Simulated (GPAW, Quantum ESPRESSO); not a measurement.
The B K edge of atom 1 in Be2B (Fm-3m), with 8 Be at 2.02 Å (cubic, site symmetry m-3m), was computed in 2 ways: excited-electron core hole (neutral cell) and no core hole. Program and functional: Quantum ESPRESSO XSpectra, LDA, Lorentzian half width 0.3 eV up to 4 eV, rising linearly to 2.5 eV at 25 eV; cells of 3 and 24 atoms (the run without a hole in the smaller).

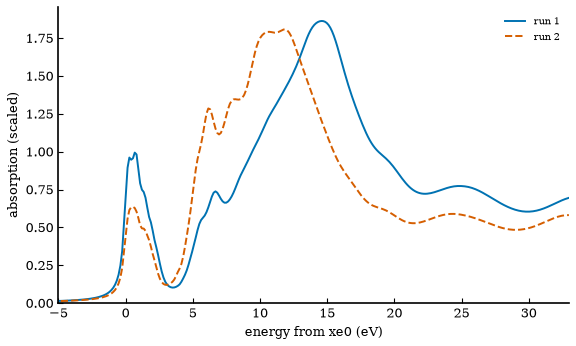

Each run is counted from its own lowest empty level or Fermi level and scaled to a mean of 1 over its first 20 eV.

**Question.** Which run is which?

Run 1: no core hole (area from −2 to 6 eV 3.0, main maxima 0.7 eV (0.99), 6.7 eV (0.74) and 14.6 eV (1.86)). Run 2: excited-electron core hole (neutral cell) (area from −2 to 6 eV 3.1, main maxima 0.5 eV (0.64), 6.2 eV (1.29) and 11.9 eV (1.81)). With each curve scaled to its own mean, the area from −2 to 6 eV with the hole is 3.1 against 3.0, and the centre of weight from −1 to 20 eV moves by -1.1 eV; the shape changes all the same, by 40 % r.m.s.

Measured cost of this study's runs, whether or not they are used above (LDA, Be2B, cutoff 57 Ry), on shared hosts:

| program | run | atoms | k-mesh | core hole | hardware | wall time |
| --- | --- | --- | --- | --- | --- | --- |
| Quantum ESPRESSO's pw.x | SCF | 3 | 10×10×10 | – | 4 MPI ranks of Arm Neoverse V1 | 3.3 s |
| Quantum ESPRESSO's xspectra.x | a stored spectrum broadened anew | 3 | 11×11×11 | – | 1 thread of Arm Neoverse V1 | 11 s |
| Quantum ESPRESSO's pw.x | SCF | 24 | 5×5×5 | XCH | 4 MPI ranks of Arm Neoverse V1 | 81 s |
| Quantum ESPRESSO's xspectra.x | a stored spectrum broadened anew | 24 | 6×6×6 | XCH | 1 thread of Arm Neoverse V1 | 3 s |

Each time is that of one step. Some steps read the files of earlier runs, which need not all be listed here.

[Hosts, paths, dates, database ids (printed as entryN), source tags and the programs' standing remarks are cut or masked in the printed files.]

[Lists of maxima count a maximum above −3 eV only where it reaches 4 % of the highest in the window and stands out from its surroundings by 2 % of it (1.5 % where it reaches 55 %); shoulders and weaker maxima are passed over, and of the rest the first, up to two pre-edge ones and the few strongest are named.]

[This study's Quantum ESPRESSO runs used version 7.5.]
